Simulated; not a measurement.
# Zone-centre vibrations of CaF₂

Fluorite (CaF₂), cubic, space group Fm3̄m (No. 225), with a = 5.326 Å. The modes were computed with LDA by linear response, at the computed lattice constants. Each line is drawn with a width of 10 cm⁻¹, chosen for the plot; the lines are those of transverse modes, and the longitudinal ones of polar modes lie higher.

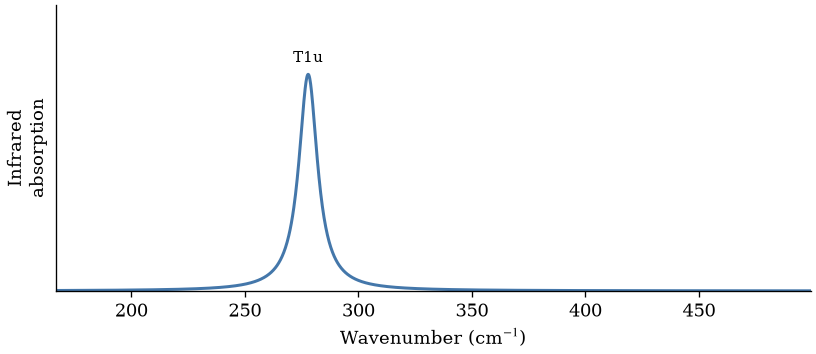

**At which wavenumber is the strongest infrared line?** 277.9 cm⁻¹.

**How many lines does the infrared spectrum show, counting those above 3 % of the strongest?** One, although there are 6 optical modes at the zone centre.

```
frequency (cm⁻¹)  modes  symmetry  infrared (strongest = 100)
           277.9      3       T1u                         100
           338.8      3       T2g                           0
```

Run time: 21 s on 4 threads of Intel Xeon at 2.50GHz (Skylake/Cascade Lake), shared host (DFPT phonons, LDA, CaF2, 3 atoms, k-mesh 8×8×8, cutoff 420 eV).
